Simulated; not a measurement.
# Run report: Rb$_{2}$AgBiI$_{6}$, single-point calculation

- system: Rb$_{2}$AgBiI$_{6}$ (10 atoms in the cell)
- method: DFT r2SCAN, scalar-relativistic, plane waves, PAW, no spin polarisation

The structure derives from a Materials Project entry.

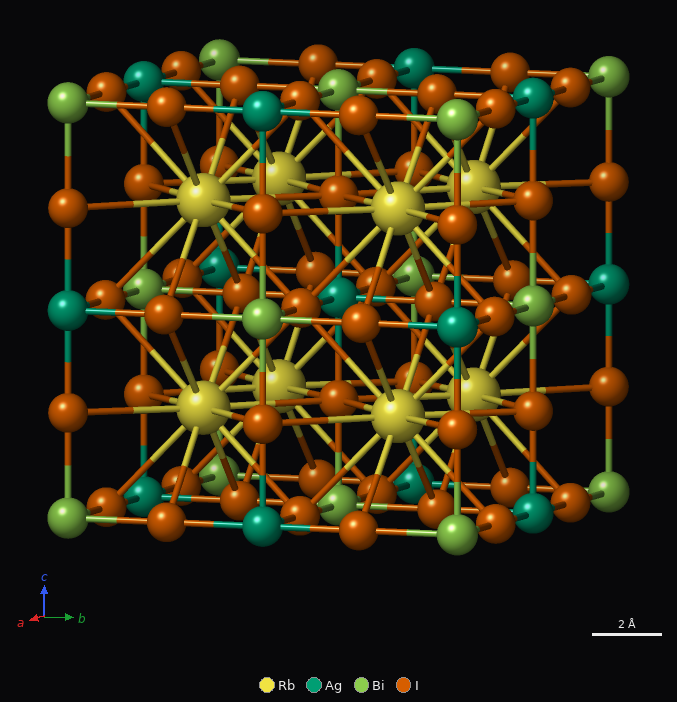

**Figure 1.** The structure (ball-and-stick view of the cell 4 times as large as that of the calculation, set on its symmetry axes, seen slightly off an axis). An atom can appear more than once, as a periodic image. Near neighbours in the periodic cell (some may lie outside the picture): Rb has 12 I at 4.31 Å; Ag has 6 I at 3.01 Å; Bi has 6 I at 3.09 Å; I has 1 Ag at 3.01 Å, 1 Bi at 3.09 Å and 4 Rb at 4.31 Å.

## The input
```yaml
crystal:
  lattice:
    - [0.0, 6.098839, 6.098839]
    - [6.098839, 0.0, 6.098839]
    - [6.098839, 6.098839, 0.0]
  atoms:
    - { symbol: Rb, position: [0.75, 0.75, 0.75] }
    - { symbol: Rb, position: [0.25, 0.25, 0.25] }
    - { symbol: Ag, position: [0.5, 0.5, 0.5] }
    - { symbol: Bi, position: [0.0, 0.0, 0.0] }
    - { symbol: I, position: [0.746567, 0.253433, 0.253433] }
    - { symbol: I, position: [0.253433, 0.253433, 0.746567] }
    - { symbol: I, position: [0.253433, 0.746567, 0.746567] }
    - { symbol: I, position: [0.253433, 0.746567, 0.253433] }
    - { symbol: I, position: [0.746567, 0.253433, 0.746567] }
    - { symbol: I, position: [0.746567, 0.746567, 0.253433] }
basis:
  ecutwfc: 500
  fft_grid_basis: typed
kpoints:
  mp_grid: { grid: [4, 4, 4] }
hamiltonian:
  xc: r2scan
  pseudopotentials: { kind: paw }
scf:
  occupations: { method: gaussian, width: 0.05 }
output:
  forces: true
  stress: true
  eigenvalues: true
  bader: true
  write_density: true
  volumetric_format: npy
  elf: true
```

Machine: 2 threads of Arm Neoverse N1, 98 GiB of memory available, shared host.

Run as:
```bash
dft run input.yaml --threads 2 --pin off --max-ram 4096MiB --backend cpu --events-out ev --progress --plain --runs-dir out
```

## The program's output
```
Engine: dft, aarch64-unknown-linux-gnu
Pseudopotentials: kind: paw
Pseudopotential: Rb, paw, valence charge 9, recommended cutoff 500 eV (meta_gga), Rb.paw
Pseudopotential: Ag, paw, valence charge 19, recommended cutoff 500 eV (meta_gga), Ag.paw
Pseudopotential: Bi, paw, valence charge 15, recommended cutoff 500 eV (meta_gga), Bi.paw
Pseudopotential: I, paw, valence charge 17, recommended cutoff 500 eV (meta_gga), I.paw
Functional definition: r2SCAN
  parameter k0 = 0.174
  parameter k1 = 0.065
  parameter a1 = 4.9479
  exchange = r2scan_x(k0 = k0, k1 = k1, a1 = a1)
  correlation = r2scan_c
Crystal: 10 atoms, lattice volume = 453.703 Å³
Basis set: ecut = 500 eV, 11575 PW (Γ), exchange–correlation on 256×256×256 points (64 copies of the dense FFT grid, shifted against one another)
Bands: 93, of which v1, the nominal top of the filled ones, is band 77 counted from 1 (76 counted from 0)
Symmetry: 48 space group operations
Space group: Fm-3m (ITA 225), of the structure as read, at distance tolerance 7.7e-5 Å
k-points: 8 of 64
Non-local potential: Rb, projectors of the file, l = 0: 3, l = 1: 2, l = 2: 2
Non-local potential: Ag, projectors of the file, l = 0: 3, l = 1: 2, l = 2: 2, l = 3: 1
Non-local potential: Bi, projectors of the file, l = 0: 2, l = 1: 2, l = 2: 2, l = 3: 2
Non-local potential: I, projectors of the file, l = 0: 2, l = 1: 2, l = 2: 2, l = 3: 2
PAW form: soft (Blöchl's): semilocal exchange-correlation on the pseudo side does not see the compensation charge
PAW frozen core: Rb, regenerated for the run's functional (the file was generated under x = pbe(κ = 0.804, μ = 0.2195149727645171), c = pbe(β = 0.06672455060314922))
PAW frozen core: Ag, regenerated for the run's functional (the file was generated under x = pbe(κ = 0.804, μ = 0.2195149727645171), c = pbe(β = 0.06672455060314922))
PAW frozen core: Bi, regenerated for the run's functional (the file was generated under x = pbe(κ = 0.804, μ = 0.2195149727645171), c = pbe(β = 0.06672455060314922))
PAW frozen core: I, regenerated for the run's functional (the file was generated under x = pbe(κ = 0.804, μ = 0.2195149727645171), c = pbe(β = 0.06672455060314922))
PAW one-centre angular grid: Rb, 302 points (default); XC on 160 Gauss nodes
PAW one-centre angular grid: Ag, 590 points (default); XC on 160 Gauss nodes
PAW one-centre angular grid: Bi, 590 points (default); XC on 160 Gauss nodes
PAW one-centre angular grid: I, 590 points (default); XC on 160 Gauss nodes
Initial density: superposition of atomic densities (neutral atoms: chi_scale 0, normalization atom), corrected by the library's trained network
Initial wavefunctions: pseudopotential atomic-orbital guess
Functional: x = r2scan, c = r2scan; τ floored in thin density (d = 2e-4 eV/Å³)
SCF iter   1: F=—  HF=-71748.520846 eV  |F-HF|=—  |Δ(HF+E_count)|=         —  Δρ=3.59e-3  dr2=6.48e-2  dr2_τ=9.65e-3  ethr=1.77e-3  ⟨swp⟩=8.6  Hψ=3217  notcnv=0  defer=36
preconditioner: auto → Resta (q_TF=auto, 2.279 Å⁻¹)  ε∞=2.8  [insulator: Δε(μ)=1.151 eV  Ē_g=10.942 eV  σ=0.050 eV  W_gap=1.00  n_scr=88 (ndim 8)  ℏωp=14.8 eV  f_vac=0.188  D(μ)=0.00/eV (n_scr^D=0)  ε∞_Penn≈2.8]
SCF iter   2: F=—  HF=-71748.544731 eV  |F-HF|=—  |Δ(HF+E_count)|=   2.39e-2  Δρ=1.73e-3  dr2=8.54e-3  dr2_τ=1.17e-3  ethr=4.21e-5  ⟨swp⟩=2.6  Hψ=1522  notcnv=0  defer=87
SCF iter   3: F=—  HF=-71748.545414 eV  |F-HF|=—  |Δ(HF+E_count)|=   6.82e-4  Δρ=8.07e-4  dr2=2.39e-3  dr2_τ=1.33e-4  ethr=5.54e-6  ⟨swp⟩=2.0  Hψ=1253  notcnv=0  defer=87
SCF iter   4: F=—  HF=-71748.545850 eV  |F-HF|=—  |Δ(HF+E_count)|=   4.36e-4  Δρ=1.32e-4  dr2=1.01e-4  dr2_τ=6.36e-6  ethr=1.55e-6  ⟨swp⟩=2.0  Hψ=910  notcnv=0  defer=87
SCF iter   5: F=—  HF=-71748.545875 eV  |F-HF|=—  |Δ(HF+E_count)|=   2.57e-5  Δρ=3.90e-5  dr2=6.47e-6  dr2_τ=6.30e-7  ethr=6.55e-8  ⟨swp⟩=2.0  Hψ=997  notcnv=0  defer=87
SCF iter   6: F=—  HF=-71748.546150 eV  |F-HF|=—  |Δ(HF+E_count)|=   2.75e-4  Δρ=7.24e-6  dr2=3.27e-7  dr2_τ=1.18e-8  ethr=4.20e-9  ⟨swp⟩=2.0  Hψ=966  notcnv=0  defer=87
SCF iter   7: F=-71748.546150 eV  HF=-71748.546151 eV  |F-HF|=1.31e-8  |Δ(HF+E_count)|=   8.27e-8  Δρ=2.21e-6  dr2=3.87e-8  dr2_τ=1.23e-9  ethr=6.49e-11  ⟨swp⟩=18.8  Hψ=4870  notcnv=0
SCF 1 converged in 7 iterations: F = -71748.546150 eV  dr2 = 3.87e-8
  greatest PAW one-centre occupation: 1.002 electrons in one spin orbital (limit 2), on the Ag atom at site 2 (counted from 0), in its partial waves of l = 1
```

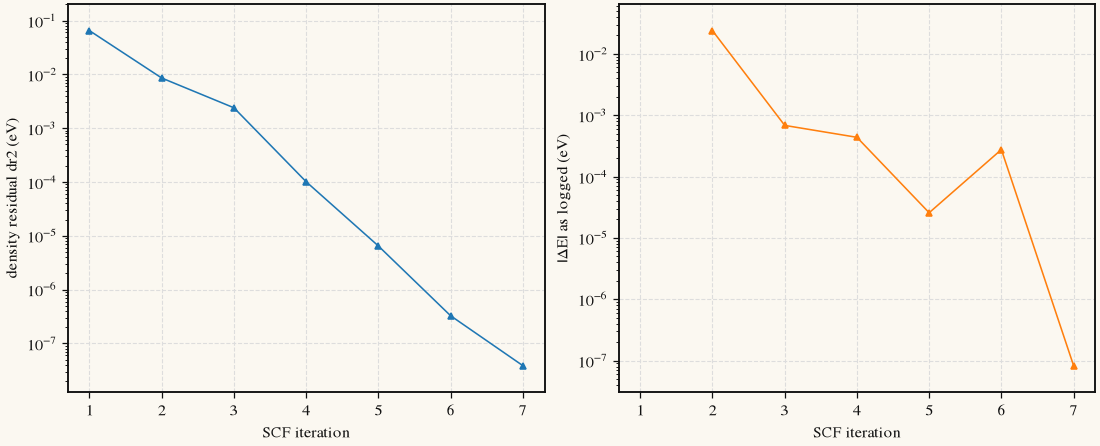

**Figure 2.** Convergence of the self-consistent field: density residual dr2 and size of the energy change against the SCF iteration. The residual falls at every step.

```
SCF converged after 7 iterations
Free energy (F): -71748.546150 eV
Harris-Foulkes:  -71748.546151 eV  (|F-HF|=1.31e-8)
Internal energy: -71748.546150 eV  (E = F + TS)
E sigma→0 (E₀):  -71748.546150 eV
Fermi energy:    4.543446 eV
--- Per-component energies (eV) ---
  E_band       = -3343.099644
  E_kinetic    = 2341.658019
  E_local      = -21570.374012  (includes V_loc(G=0)·N_el)
  E_nonlocal   = 448.335793
  E_hartree    = 10132.631857
  E_xc         = -1291.248308
  E_vxc        = -1555.790394  (∫ρ·V_xc dr)
  E_paw        = -48915.735916  (= ΣΔE_a)
  E_vpaw       = -3368.270007  (= ΣTr[D̂ρ^β])
  E_aug_tail   = -0.000417  (compensation charges beyond the density's cutoff)
  E_vtau       = 96.069459  (kinetic-family band-sum trace: ∫τ·v_τ [+ j·A + Jᵃ·Aᵃ] dr)
  E_ewald      = -12894.323865
  E_core_change = 0.510700  (= ΣΔE_core)
  E_smearing   = -0.000000  (= −TS)
  E_closure    = -0.000000  (closes the sum)
  Σ components = -71748.546150   (vs F -71748.546150, Δ=0.00e0)
--- Forces (eV/Å), atoms counted from 1 ---
  atom   1  Rb     0.00000000    -0.00000000     0.00000000
  atom   2  Rb     0.00000000    -0.00000000     0.00000000
  atom   3  Ag     0.00000000    -0.00000000     0.00000000
  atom   4  Bi    -0.00000000     0.00000000     0.00000000
  atom   5  I     -0.04515789    -0.00000000     0.00000000
  atom   6  I      0.00000000    -0.00000000    -0.04515789
  atom   7  I      0.04515789     0.00000000    -0.00000000
  atom   8  I      0.00000000    -0.04515789    -0.00000000
  atom   9  I     -0.00000000     0.04515789    -0.00000000
  atom  10  I      0.00000000     0.00000000     0.04515789
  max |Σ_I F_I| component: 6.65e-18 eV/Å
--- Stress (GPa, compression-positive) ---
       -0.499992      -0.000000      -0.000000
        0.000000      -0.499992       0.000000
        0.000000       0.000000      -0.499992
  P = ⅓ Tr σ = -0.5000 GPa (-5.000 kbar)
--- Band table (eV; the first three rows and the last of 8) ---
  k-point 0: bands = ["-89.0244", "-51.6882", "-51.6882", "-51.6882", "-41.0078", "-41.0074", "-41.0074", "-41.0074", "-41.0074", "-41.0074", "-40.9613", "-40.9613", "-40.9613", "-40.9609", "-40.9609", "-40.9609", "-40.9608", "-40.9608", "-40.9608", "-40.9604", "-40.9604", "-40.9604", "-40.8389", "-40.8388", "-40.8388", "-40.8388", "-40.8387", "-40.8387", "-40.8379", "-40.8379", "-40.8377", "-40.8377", "-40.8377", "-40.8375", "-23.5156", "-23.5154", "-19.8779", "-19.8779", "-19.8580", "-19.8580", "-19.8580", "-8.9897", "-8.0049", "-8.0049", "-8.0049", "-7.7842", "-7.7842", "-7.0144", "-7.0144", "-7.0144", "-7.0088", "-7.0088", "-7.0088", "-6.2114", "0.2647", "0.2647", "0.2647", "0.2967", "0.2967", "0.6436", "0.6436", "0.6436", "1.1564", "1.9519", "1.9519", "1.9519", "2.7819", "2.7819", "2.7819", "2.9127", "2.9127", "2.9127", "3.4559", "3.4559", "3.4559", "3.5619", "3.5619", "6.2187", "6.2187", "6.2187", "7.6209", "8.2549", "8.6447", "9.1014", "9.1014", "9.6036", "9.6036", "9.6036", "10.1746", "10.1746", "10.1746", "11.7135", "11.7135"]
  k-point 1: bands = ["-89.0244", "-51.6882", "-51.6882", "-51.6882", "-41.0078", "-41.0075", "-41.0075", "-41.0075", "-41.0074", "-41.0074", "-40.9612", "-40.9612", "-40.9612", "-40.9609", "-40.9609", "-40.9609", "-40.9608", "-40.9608", "-40.9607", "-40.9605", "-40.9605", "-40.9605", "-40.8389", "-40.8388", "-40.8388", "-40.8388", "-40.8387", "-40.8387", "-40.8378", "-40.8378", "-40.8378", "-40.8378", "-40.8377", "-40.8375", "-23.5156", "-23.5155", "-19.8779", "-19.8779", "-19.8580", "-19.8580", "-19.8580", "-8.9443", "-8.1169", "-7.9825", "-7.9825", "-7.8141", "-7.8141", "-7.0108", "-7.0108", "-7.0077", "-7.0062", "-7.0062", "-7.0032", "-6.1180", "-0.1219", "-0.0440", "-0.0440", "0.6638", "0.6638", "0.6670", "0.8798", "0.8798", "1.5990", "1.9756", "1.9967", "1.9967", "2.6433", "2.6433", "2.8401", "2.8688", "2.8866", "2.8866", "2.9728", "2.9728", "3.3433", "3.3795", "3.3795", "5.6430", "6.8647", "6.8647", "8.0658", "8.5936", "9.1410", "9.3922", "9.3922", "9.8001", "9.9560", "9.9560", "10.2931", "10.3405", "10.3405", "11.4734", "11.4734"]
  k-point 2: bands = ["-89.0244", "-51.6882", "-51.6882", "-51.6882", "-41.0077", "-41.0076", "-41.0075", "-41.0075", "-41.0074", "-41.0074", "-40.9611", "-40.9611", "-40.9611", "-40.9610", "-40.9610", "-40.9610", "-40.9607", "-40.9607", "-40.9606", "-40.9606", "-40.9606", "-40.9606", "-40.8388", "-40.8388", "-40.8388", "-40.8388", "-40.8387", "-40.8387", "-40.8378", "-40.8378", "-40.8378", "-40.8378", "-40.8376", "-40.8376", "-23.5155", "-23.5155", "-19.8779", "-19.8779", "-19.8580", "-19.8580", "-19.8580", "-8.8877", "-8.2330", "-7.9476", "-7.9476", "-7.8562", "-7.8562", "-7.0059", "-7.0059", "-7.0058", "-7.0052", "-7.0052", "-6.9948", "-6.0290", "-0.3657", "-0.1442", "-0.1442", "0.6904", "0.6904", "0.6920", "1.6900", "1.7116", "1.7116", "1.7362", "1.7362", "2.2020", "2.2437", "2.2437", "2.4514", "2.4514", "2.8445", "3.0855", "3.1014", "3.1101", "3.1101", "3.2007", "3.2007", "5.1057", "7.4662", "7.4662", "8.8165", "8.8596", "9.7108", "9.8237", "9.8841", "9.8841", "10.0070", "10.0070", "10.4026", "10.7904", "10.7904", "10.9760", "11.2473"]
  k-point 7: bands = ["-89.0244", "-51.6882", "-51.6882", "-51.6882", "-41.0076", "-41.0076", "-41.0075", "-41.0074", "-41.0074", "-41.0074", "-40.9611", "-40.9611", "-40.9609", "-40.9608", "-40.9608", "-40.9608", "-40.9608", "-40.9608", "-40.9608", "-40.9608", "-40.9605", "-40.9605", "-40.8388", "-40.8388", "-40.8388", "-40.8388", "-40.8387", "-40.8387", "-40.8378", "-40.8378", "-40.8377", "-40.8377", "-40.8377", "-40.8376", "-23.5155", "-23.5155", "-19.8779", "-19.8779", "-19.8580", "-19.8580", "-19.8580", "-8.8669", "-8.1639", "-8.0203", "-8.0203", "-7.8687", "-7.8300", "-7.0066", "-7.0066", "-7.0044", "-7.0012", "-7.0012", "-6.9895", "-5.9952", "-0.2052", "0.3849", "0.4611", "0.4611", "0.4633", "0.6998", "0.6998", "0.7163", "1.8382", "1.9223", "1.9223", "2.0732", "2.3852", "2.3852", "2.4947", "2.7212", "2.7337", "2.7337", "2.8845", "3.0001", "3.1469", "3.1469", "3.9101", "6.5072", "6.7011", "6.7011", "9.1073", "9.5644", "9.5644", "9.8037", "9.8859", "10.4157", "10.4157", "10.4518", "10.5379", "10.8313", "10.8313", "10.9122", "10.9122"]
--- Bader charges: 10 sites ---
  site symbol  charge [e]  shift [e]
     0     Rb      0.9010     0.0000
     1     Rb      0.9010     0.0000
     2     Ag      0.4337     0.0000
     3     Bi      1.1632     0.0000
     4      I     -0.5665     0.0000
     5      I     -0.5665     0.0000
     6      I     -0.5665     0.0000
     7      I     -0.5665     0.0000
     8      I     -0.5665     0.0000
     9      I     -0.5665     0.0000
  estimated error of the sums over rays = 6.2e-4 e
```

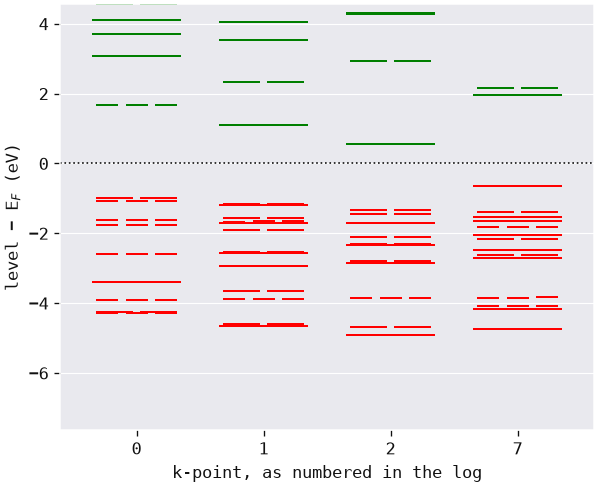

**Figure 3.** Kohn–Sham levels near the Fermi level (dotted) at the few k-points that the log prints; levels within 0.02 eV of each other stand side by side. Among these points the highest filled and lowest empty levels are 1.20 eV apart; the gap on the full mesh, 1.12 eV, has an edge at a point that isn't printed.

## Key numbers

| quantity | value |
| --- | --- |
| outcome | converged |
| space group (tolerance 0.01 Å) | Fm-3m (225) |
| electrons treated | 154 |
| free energy | −71748.5462 eV |
| Fermi energy | 4.543 eV |
| gap on the k-point mesh | 1.12 eV |
| pressure | −0.50 GPa |
| largest force (length of the vector) | 0.045 eV/Å |
| wall time | 95 s (CPU time 3.1 min) |
| peak memory | 2.1 GiB |

## Remarks

Spin–orbit coupling is left out, which matters for Bi.
